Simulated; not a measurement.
The calculation's input:

```
crystal:
  lattice:
    - [3.8511296008, 0.0, 0.0]
    - [-1.9255648004, 3.3351760676, 0.0]
    - [0.0, 0.0, 21.3288384494]
  atoms:
    - { symbol: P, position: [0.0, 0.0, 0.1875395141] }
    - { symbol: Ga, position: [0.3333333333, 0.6666666667, 0.2243961175] }
    - { symbol: P, position: [0.3333333333, 0.6666666667, 0.3446989836] }
    - { symbol: Ga, position: [0.6666666667, 0.3333333333, 0.3717426276] }
    - { symbol: Cu, position: [0.6666666667, 0.5, 0.488954824], spin: 1.0 }
basis:
  ecutwfc: 420
kpoints:
  mp_grid: { grid: [9, 9, 1] }
hamiltonian:
  xc: pbe
  pseudopotentials: { kind: paw, paw: { folder: soft_1 } }
  dispersion: d3bj
scf:
  occupations: { method: gaussian, width: 0.05 }
output:
  forces: true
  eigenvalues: true
  populations: true
  write_density: true
  write_potential: true
  elf: true
  volumetric_format: npy
magnetization:
  spin_polarized: true
efield:
  axis: 3
  dipole_correction: true
  ramp_width: 0.04
```

Command:

```sh
dft run input.yaml --threads 1 --pin off --max-ram 3072MiB --backend cpu --events-out ev --progress --plain --runs-dir out
```

A point of a scan over the structure, not its minimum; not relaxed (largest force 1.2 eV/Å); PAW files of the earlier set (soft_1); spin-polarised.

Theory: DFT PBE+D3(BJ), scalar-relativistic, plane waves, PAW.

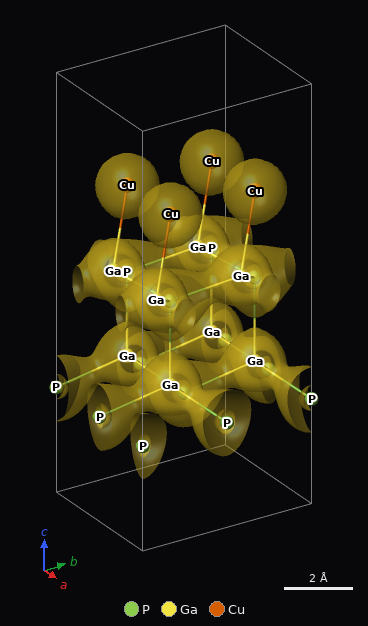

Ga₂CuP₂ (slab). Isosurface of the valence electron density at 0.4 e/Å³ (yellow), seen slightly off an axis. Sticks mark near contacts.

Core electrons are frozen (PAW), and the valence fields are smoothed inside the atomic spheres.

### What does this surface tell about the bonding?

At this value the density is joined into sheets; it holds about 80 % of the electrons treated as valence (semicore included). It bridges the sampled Ga–P (2.30 Å) and Ga–P (2.36 Å) contacts, where the density stays above the isovalue. It is pinched off along the sampled Ga–Cu (2.58 Å) and Ga–P (2.57 Å) contacts. On the grid the lowest density along these lines, outside the cores, is 0.58 e/Å³ (Ga–P, 2.30 Å), 0.29 e/Å³ (Ga–Cu, 2.58 Å), 0.52 e/Å³ (Ga–P, 2.36 Å) and 0.34 e/Å³ (Ga–P, 2.57 Å).

Time and hardware: the PBE+D3(BJ) single point behind this (5 atoms in its input) took 91 s (wall time) on one thread of Intel Xeon 6975P-C (Granite Rapids), with a peak memory of 0.86 GiB. The host was shared with other jobs. The program was a development build.
